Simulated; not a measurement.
# A breaking trace: 2-atom Au bridge, between Au (111) faces with pyramids, part 8 of 9

When does the contact break, and what does it conduct before?

The experiment to be reproduced. Chains of single gold atoms pulled in an STM with a force sensor at low temperature conduct close to 1 G0 and break at 1.5 ± 0.3 nN (Rubio-Bollinger et al., Phys. Rev. Lett. (2001), arXiv:cond-mat/0105277).

DFT PBE, plane waves, PAW; relaxation of a junction, electrodes held but for their tips (the session's first sound run).

So far, conductance of the junction (G₀): step 3 (transmission, displacement 0 Å) 0.921; step 5 (displacement 0.3 Å) 0.914; step 7 (displacement 0.6 Å) 0.881; step 13 (displacement 1.5 Å) 0.0299.

**15. The open system, displacement 1.9 Å**

This step: DFT PBE, plane waves, PAW; transmission of a junction between electrodes.

The transmission is computed for this geometry in the same way.

The input, input.yaml:

```yaml
crystal:
  lattice:
    - [8.8246926292, 0.0, 0.0]
    - [4.4123463146, 7.6424079975, 0.0]
    - [0.0, 0.0, 31.121968648]
  atoms:
    - { symbol: Au, position: [0.722222222, 0.722222222, -3.0e-10] }
    - { symbol: Au, position: [0.722222222, 0.055555556, -3.0e-10] }
    - { symbol: Au, position: [0.722222222, 0.388888889, -3.0e-10] }
    - { symbol: Au, position: [0.055555556, 0.722222222, -3.0e-10] }
    - { symbol: Au, position: [0.055555556, 0.055555556, -3.0e-10] }
    - { symbol: Au, position: [0.055555556, 0.388888889, -3.0e-10] }
    - { symbol: Au, position: [0.388888889, 0.722222222, -3.0e-10] }
    - { symbol: Au, position: [0.388888889, 0.055555556, -3.0e-10] }
    - { symbol: Au, position: [0.388888889, 0.388888889, -3.0e-10] }
    - { symbol: Au, position: [0.833333333, 0.833333333, 0.0771730462] }
    - { symbol: Au, position: [0.833333333, 0.166666667, 0.0771730462] }
    - { symbol: Au, position: [0.833333333, 0.5, 0.0771730462] }
    - { symbol: Au, position: [0.166666667, 0.833333333, 0.0771730462] }
    - { symbol: Au, position: [0.166666667, 0.166666667, 0.0771730462] }
    - { symbol: Au, position: [0.166666667, 0.5, 0.0771730462] }
    - { symbol: Au, position: [0.5, 0.833333333, 0.0771730462] }
    - { symbol: Au, position: [0.5, 0.166666667, 0.0771730462] }
    - { symbol: Au, position: [0.5, 0.5, 0.0771730462] }
    - { symbol: Au, position: [0.944444444, 0.944444444, 0.1543460922] }
    - { symbol: Au, position: [0.944444444, 0.277777778, 0.1543460922] }
    - { symbol: Au, position: [0.944444444, 0.611111111, 0.1543460922] }
    - { symbol: Au, position: [0.277777778, 0.944444444, 0.1543460922] }
    - { symbol: Au, position: [0.277777778, 0.277777778, 0.1543460922] }
    - { symbol: Au, position: [0.277777778, 0.611111111, 0.1543460922] }
    - { symbol: Au, position: [0.611111111, 0.944444444, 0.1543460922] }
    - { symbol: Au, position: [0.611111111, 0.277777778, 0.1543460922] }
    - { symbol: Au, position: [0.611111111, 0.611111111, 0.1543460922] }
    - { symbol: Au, position: [0.3882770164, 0.3882689436, 0.2253559701] }
    - { symbol: Au, position: [0.7234356961, 0.3882852572, 0.225358671] }
    - { symbol: Au, position: [0.3882841056, 0.723446078, 0.225357144] }
    - { symbol: Au, position: [0.4999759757, 0.5000020102, 0.293344929] }
    - { symbol: Au, position: [0.4997065431, 0.5000245237, 0.3748997262] }
    - { symbol: Au, position: [0.5002934569, 0.4999754763, 0.5479272281] }
    - { symbol: Au, position: [0.5000240243, 0.4999979898, 0.6294820253] }
    - { symbol: Au, position: [0.6117229836, 0.6117310564, 0.6974709842] }
    - { symbol: Au, position: [0.2765643039, 0.6117147428, 0.6974682833] }
    - { symbol: Au, position: [0.6117158944, 0.276553922, 0.6974698104] }
    - { symbol: Au, position: [0.388888889, 0.388888889, 0.7684808622] }
    - { symbol: Au, position: [0.388888889, 0.722222222, 0.7684808622] }
    - { symbol: Au, position: [0.388888889, 0.055555556, 0.7684808622] }
    - { symbol: Au, position: [0.722222222, 0.388888889, 0.7684808622] }
    - { symbol: Au, position: [0.722222222, 0.722222222, 0.7684808622] }
    - { symbol: Au, position: [0.722222222, 0.055555556, 0.7684808622] }
    - { symbol: Au, position: [0.055555556, 0.388888889, 0.7684808622] }
    - { symbol: Au, position: [0.055555556, 0.722222222, 0.7684808622] }
    - { symbol: Au, position: [0.055555556, 0.055555556, 0.7684808622] }
    - { symbol: Au, position: [0.5, 0.5, 0.8456539082] }
    - { symbol: Au, position: [0.5, 0.833333333, 0.8456539082] }
    - { symbol: Au, position: [0.5, 0.166666667, 0.8456539082] }
    - { symbol: Au, position: [0.833333333, 0.5, 0.8456539082] }
    - { symbol: Au, position: [0.833333333, 0.833333333, 0.8456539082] }
    - { symbol: Au, position: [0.833333333, 0.166666667, 0.8456539082] }
    - { symbol: Au, position: [0.166666667, 0.5, 0.8456539082] }
    - { symbol: Au, position: [0.166666667, 0.833333333, 0.8456539082] }
    - { symbol: Au, position: [0.166666667, 0.166666667, 0.8456539082] }
    - { symbol: Au, position: [0.611111111, 0.611111111, 0.9228269547] }
    - { symbol: Au, position: [0.611111111, 0.944444444, 0.9228269547] }
    - { symbol: Au, position: [0.611111111, 0.277777778, 0.9228269547] }
    - { symbol: Au, position: [0.944444444, 0.611111111, 0.9228269547] }
    - { symbol: Au, position: [0.944444444, 0.944444444, 0.9228269547] }
    - { symbol: Au, position: [0.944444444, 0.277777778, 0.9228269547] }
    - { symbol: Au, position: [0.277777778, 0.611111111, 0.9228269547] }
    - { symbol: Au, position: [0.277777778, 0.944444444, 0.9228269547] }
    - { symbol: Au, position: [0.277777778, 0.277777778, 0.9228269547] }
kpoints:
  mp_grid: { grid: [4, 4, 1] }
scf:
  occupations: { method: fermi_dirac, width: 0.1 }
hamiltonian:
  xc: pbe
output:
  transmission:
    leads: [[55, 0]]
    e_range: [-0.42, 0.42]
    de: 0.035
    kmesh: [4, 4]
  write_potential: true
  write_density: true
  volumetric_format: npy
```

Started as:

```console
$ dft run input.yaml --threads 16 --pin off --max-ram 61440MiB --backend cuda --events-out ev --progress --plain --runs-dir out --max-vram 78GiB
```

Numbers of over 12 decimals in the logs are rounded to 6 here.

What it wrote:

```text
Engine: dft, aarch64-unknown-linux-gnu
Pseudopotentials: kind: paw
Pseudopotential: Au, paw, valence charge 19, recommended cutoff 420 eV (normal), Au.paw
Functional definition: PBE
  parameter kappa = 0.804
  parameter beta = 0.066725
  exchange = pbe_x(kappa = kappa, mu = beta*pi^2/3)
  correlation = pbe_c(beta = beta)
[...]
Crystal: 64 atoms, lattice volume = 2098.925 Å³
Basis set: ecut = 420 eV, 40995 PW (Γ)
Bands: 730, of which v1, the nominal top of the filled ones, is band 608 counted from 1 (607 counted from 0)
Symmetry: 2 space group operations
Space group: P-1 (ITA 2), of the structure as read, at distance tolerance 1.3e-4 Å
k-points: 10 of 16
Non-local potential: Au, projectors of the file, l = 0: 3, l = 1: 2, l = 2: 2, l = 3: 1
PAW form: soft (Blöchl's): semilocal exchange-correlation on the pseudo side does not see the compensation charge
PAW one-centre angular grid: Au, 590 points (default); XC on 64 Gauss nodes
Initial density: superposition of atomic densities (neutral atoms: chi_scale 0, normalization atom), corrected by the library's trained network
Initial wavefunctions: pseudopotential atomic-orbital guess
[...]
Functional: x = pbe(κ = 0.804, μ = 0.219515), c = pbe(β = 0.066725)
SCF iter   1: F=—  HF=-841544.894441 eV  |F-HF|=—  |Δ(HF+E_count)|=         —  Δρ=4.01e-3  dr2=1.51e1  ethr=1.77e-3  ⟨swp⟩=6.0  Hψ=27696  notcnv=0  defer=552
preconditioner: auto → LDOS  [metal: Δε(μ)=0.029 eV  Ē_g=8.780 eV  σ=0.100 eV  W_gap=0.07  n_scr=576 (ndim 8)  ℏωp=21.5 eV  f_vac=0.411  D(μ)=24.80/eV (n_scr^D=98)  β→1.0]
SCF iter   2: F=—  HF=-841544.525658 eV  |F-HF|=—  |Δ(HF+E_count)|=   3.69e-1  Δρ=2.57e-3  dr2=1.89e0  ethr=1.24e-3  ⟨swp⟩=1.4  Hψ=8411  notcnv=0  defer=821
SCF iter   3: F=—  HF=-841544.429699 eV  |F-HF|=—  |Δ(HF+E_count)|=   9.60e-2  Δρ=4.73e-4  dr2=2.59e-2  ethr=1.56e-4  ⟨swp⟩=1.4  Hψ=7957  notcnv=0  defer=823
SCF iter   4: F=—  HF=-841544.436697 eV  |F-HF|=—  |Δ(HF+E_count)|=   7.00e-3  Δρ=2.40e-4  dr2=3.34e-3  ethr=2.13e-6  ⟨swp⟩=2.6  Hψ=10568  notcnv=0  defer=815
SCF iter   5: F=—  HF=-841544.447069 eV  |F-HF|=—  |Δ(HF+E_count)|=   1.04e-2  Δρ=8.55e-5  dr2=3.52e-4  ethr=2.74e-7  ⟨swp⟩=2.3  Hψ=10092  notcnv=0  defer=815
SCF iter   6: F=—  HF=-841544.425145 eV  |F-HF|=—  |Δ(HF+E_count)|=   2.19e-2  Δρ=2.74e-5  dr2=5.68e-5  ethr=2.90e-8  ⟨swp⟩=3.0  Hψ=13469  notcnv=0  defer=815
SCF iter   7: F=—  HF=-841544.446176 eV  |F-HF|=—  |Δ(HF+E_count)|=   2.10e-2  Δρ=1.02e-5  dr2=5.43e-6  ethr=4.67e-9  ⟨swp⟩=2.0  Hψ=9905  notcnv=0  defer=815
SCF iter   8: F=—  HF=-841544.446176 eV  |F-HF|=—  |Δ(HF+E_count)|=   3.16e-7  Δρ=2.90e-6  dr2=2.79e-7  ethr=4.47e-10  ⟨swp⟩=2.0  Hψ=10260  notcnv=0  defer=815
SCF iter   9: F=-841544.446176 eV  HF=-841544.446176 eV  |F-HF|=8.61e-9  |Δ(HF+E_count)|=   4.49e-8  Δρ=8.15e-7  dr2=2.37e-8  ethr=8.22e-12  ⟨swp⟩=16.4  Hψ=34773  notcnv=0
SCF 1 converged in 9 iterations: F = -841544.446176 eV  dr2 = 2.37e-8
[...]
transmission: 46 of 460 steps passed
transmission: 101 of 460 steps passed
[...]
transmission: 460 of 460 steps passed
WARN: the run was ended behind the SCF: a stop after 460 completed steps of the transmission. The result of record stands; what else was asked for is given out only as far as it was finished by then, or is formed of that. The run will not end as completed
SCF converged after 9 iterations
Free energy (F): -841544.446176 eV
Harris-Foulkes:  -841544.446176 eV  (|F-HF|=8.61e-9)
Internal energy: -841543.681402 eV  (E = F + TS)
E sigma→0 (E₀):  -841544.063789 eV
Entropy (-TS):   -0.764774 eV (-11.950 meV/atom)
Fermi energy:    7.984270 eV
--- Per-component energies (eV) ---
  E_band       = -28018.128104
  E_kinetic    = 38666.019160
  E_local      = -1922207.948508  (includes V_loc(G=0)·N_el)
  E_nonlocal   = 4765.085930
[...]
```

Elapsed: 4.6 min, on 1 × NVIDIA GB200 with 16 threads of Arm Neoverse V2, shared host; peak memory 12 GiB.

The run was cut off at the time limit after its SCF cycle had converged; no result of it is taken.

**16. Relaxing the junction, box 31.6 Å, displacement 2.4 Å**

This step: DFT PBE, plane waves, PAW; relaxation of a junction, electrodes held but for their tips.

The electrodes are moved to a displacement of 2.4 Å, starting from the last relaxed geometry, with the added length put in thirds behind each tip atom and into one gap between the tips; the free atoms then relax.

The cell differs from the one that the last finished run ended in (c 31.122 → 31.622 Å).

The input, input.yaml:

```yaml
crystal:
  lattice:
    - [8.8246926292, 0.0, 0.0]
    - [4.4123463146, 7.6424079975, 0.0]
    - [0.0, 0.0, 31.621968648]
  atoms:
    - { symbol: Au, position: [0.722222222, 0.722222222, 0.0] }
    - { symbol: Au, position: [0.722222222, 0.055555556, 0.0] }
    - { symbol: Au, position: [0.722222222, 0.388888889, 0.0] }
    - { symbol: Au, position: [0.055555556, 0.722222222, 0.0] }
    - { symbol: Au, position: [0.055555556, 0.055555556, 0.0] }
    - { symbol: Au, position: [0.055555556, 0.388888889, 0.0] }
    - { symbol: Au, position: [0.388888889, 0.722222222, 0.0] }
    - { symbol: Au, position: [0.388888889, 0.055555556, 0.0] }
    - { symbol: Au, position: [0.388888889, 0.388888889, 0.0] }
    - { symbol: Au, position: [0.833333333, 0.833333333, 0.075952802] }
    - { symbol: Au, position: [0.833333333, 0.166666667, 0.075952802] }
    - { symbol: Au, position: [0.833333333, 0.5, 0.075952802] }
    - { symbol: Au, position: [0.166666667, 0.833333333, 0.075952802] }
    - { symbol: Au, position: [0.166666667, 0.166666667, 0.075952802] }
    - { symbol: Au, position: [0.166666667, 0.5, 0.075952802] }
    - { symbol: Au, position: [0.5, 0.833333333, 0.075952802] }
    - { symbol: Au, position: [0.5, 0.166666667, 0.075952802] }
    - { symbol: Au, position: [0.5, 0.5, 0.075952802] }
    - { symbol: Au, position: [0.944444444, 0.944444444, 0.151905604] }
    - { symbol: Au, position: [0.944444444, 0.277777778, 0.151905604] }
    - { symbol: Au, position: [0.944444444, 0.611111111, 0.151905604] }
    - { symbol: Au, position: [0.277777778, 0.944444444, 0.151905604] }
    - { symbol: Au, position: [0.277777778, 0.277777778, 0.151905604] }
    - { symbol: Au, position: [0.277777778, 0.611111111, 0.151905604] }
    - { symbol: Au, position: [0.611111111, 0.944444444, 0.151905604] }
    - { symbol: Au, position: [0.611111111, 0.277777778, 0.151905604] }
    - { symbol: Au, position: [0.611111111, 0.611111111, 0.151905604] }
    - { symbol: Au, position: [0.388277016, 0.388268944, 0.221792688] }
    - { symbol: Au, position: [0.723435696, 0.388285257, 0.221795347] }
    - { symbol: Au, position: [0.388284106, 0.723446078, 0.221793844] }
    - { symbol: Au, position: [0.499975976, 0.50000201, 0.293977217] }
    - { symbol: Au, position: [0.499706543, 0.500024524, 0.374242487] }
    - { symbol: Au, position: [0.500293457, 0.499975476, 0.549804711] }
    - { symbol: Au, position: [0.500024024, 0.49999799, 0.630069981] }
    - { symbol: Au, position: [0.611722984, 0.611731056, 0.70225451] }
    - { symbol: Au, position: [0.276564304, 0.611714743, 0.702251852] }
    - { symbol: Au, position: [0.611715894, 0.276553922, 0.702253355] }
    - { symbol: Au, position: [0.388888889, 0.388888889, 0.772141595] }
    - { symbol: Au, position: [0.388888889, 0.722222222, 0.772141595] }
    - { symbol: Au, position: [0.388888889, 0.055555556, 0.772141595] }
    - { symbol: Au, position: [0.722222222, 0.388888889, 0.772141595] }
    - { symbol: Au, position: [0.722222222, 0.722222222, 0.772141595] }
    - { symbol: Au, position: [0.722222222, 0.055555556, 0.772141595] }
    - { symbol: Au, position: [0.055555556, 0.388888889, 0.772141595] }
    - { symbol: Au, position: [0.055555556, 0.722222222, 0.772141595] }
    - { symbol: Au, position: [0.055555556, 0.055555556, 0.772141595] }
    - { symbol: Au, position: [0.5, 0.5, 0.848094397] }
    - { symbol: Au, position: [0.5, 0.833333333, 0.848094397] }
    - { symbol: Au, position: [0.5, 0.166666667, 0.848094397] }
    - { symbol: Au, position: [0.833333333, 0.5, 0.848094397] }
    - { symbol: Au, position: [0.833333333, 0.833333333, 0.848094397] }
    - { symbol: Au, position: [0.833333333, 0.166666667, 0.848094397] }
    - { symbol: Au, position: [0.166666667, 0.5, 0.848094397] }
    - { symbol: Au, position: [0.166666667, 0.833333333, 0.848094397] }
    - { symbol: Au, position: [0.166666667, 0.166666667, 0.848094397] }
    - { symbol: Au, position: [0.611111111, 0.611111111, 0.924047199] }
    - { symbol: Au, position: [0.611111111, 0.944444444, 0.924047199] }
    - { symbol: Au, position: [0.611111111, 0.277777778, 0.924047199] }
    - { symbol: Au, position: [0.944444444, 0.611111111, 0.924047199] }
    - { symbol: Au, position: [0.944444444, 0.944444444, 0.924047199] }
    - { symbol: Au, position: [0.944444444, 0.277777778, 0.924047199] }
    - { symbol: Au, position: [0.277777778, 0.611111111, 0.924047199] }
    - { symbol: Au, position: [0.277777778, 0.944444444, 0.924047199] }
    - { symbol: Au, position: [0.277777778, 0.277777778, 0.924047199] }
kpoints:
  mp_grid: { grid: [2, 2, 1] }
scf:
  occupations: { method: fermi_dirac, width: 0.1 }
hamiltonian:
  xc: pbe
relax:
  constraints:
    - { sites: [0, 1, 2, 3, 4, 5, 6, 7, 8, 9, 10, 11, 12, 13, 14, 15, 16, 17, 18, 19, 20, 21, 22, 23, 24, 25, 26, 37, 38, 39, 40, 41, 42, 43, 44, 45, 46, 47, 48, 49, 50, 51, 52, 53, 54, 55, 56, 57, 58, 59, 60, 61, 62, 63] }
  f_tol: 0.05
  max_steps: 45
```

What it wrote:

```text
[...]
Crystal: 64 atoms, lattice volume = 2132.646 Å³
Basis set: ecut = 420 eV, 41727 PW (Γ), exchange–correlation on 120×120×432 points (8 copies of the dense FFT grid, shifted against one another)
Bands: 730, of which v1, the nominal top of the filled ones, is band 608 counted from 1 (607 counted from 0)
Symmetry: 2 space group operations
[...]
k-points: 4
[...]
- { symbol: Au, position: [0.388889, 0.388889, -4.68749963974599e-11] }
    - { symbol: Au, position: [0.833333333, 0.833333, 0.075953] }
    - { symbol: Au, position: [0.833333, 0.166667, 0.075953] }
    - { symbol: Au, position: [0.833333, 0.500000, 0.075953] }
    - { symbol: Au, position: [0.166667, 0.833333, 0.075953] }
[...]
- { symbol: Au, position: [0.944444, 0.277777778, 0.924047] }
    - { symbol: Au, position: [0.277778, 0.611111111, 0.924047] }
    - { symbol: Au, position: [0.277778, 0.944444, 0.924047] }
    - { symbol: Au, position: [0.277778, 0.277777778, 0.924047] }
[key lines of the parts left out:]
SCF converged after 5 iterations
```

The job ended after 4.4 s (1 × NVIDIA GB200 with 16 threads; peak memory 1.7 GiB).

The largest force component on a free atom ends at 0.016 eV/Å, under the limit of 0.05. The apex atoms end 10.96 Å apart, and their nearest bridge atoms lie at 2.54 Å (Au–Au) and 2.54 Å (Au–Au).

**17. Comparing the runs**

Times are for 1 × NVIDIA GB200 with 16 threads of Arm Neoverse V2, shared host. The runs compared:

```
no.  displacement (Å)  energy at zero smearing less the lowest (eV)   time  memory (GiB)
  1                 0                                             0  7.1 s           1.6
  2               0.3                                        0.2717  6.7 s           1.7
  3               0.6                                        0.5859  4.9 s           1.6
  4               0.9                                        0.5481   13 s           1.6
  5               1.2                                        0.5736  4.8 s           1.7
  6               1.5                                        0.5852  4.8 s           1.7
  7               1.9                                        0.5925  6.2 s           1.7
  8               2.4                                        0.5956  4.4 s           1.7
```

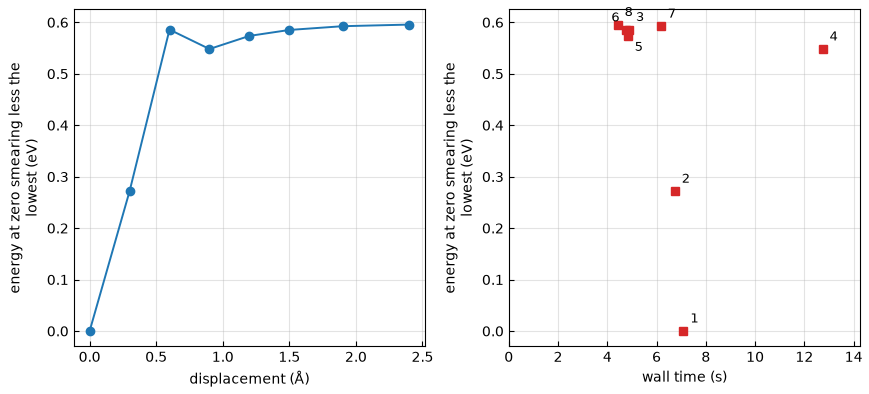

The series as plots; the last panel sets the first result against cost, with the runs numbered as in the table.

(Continued in part 9 of 9.)

[Logs are printed without paths, hosts, clocks, repeated set-up lines and the standing remarks that a program may print on its own settings, such as how far it seeks lower states.]

[Hosts, paths, dates, database ids (printed as entryN), source tags and the programs' standing remarks are cut or masked in the printed files.]
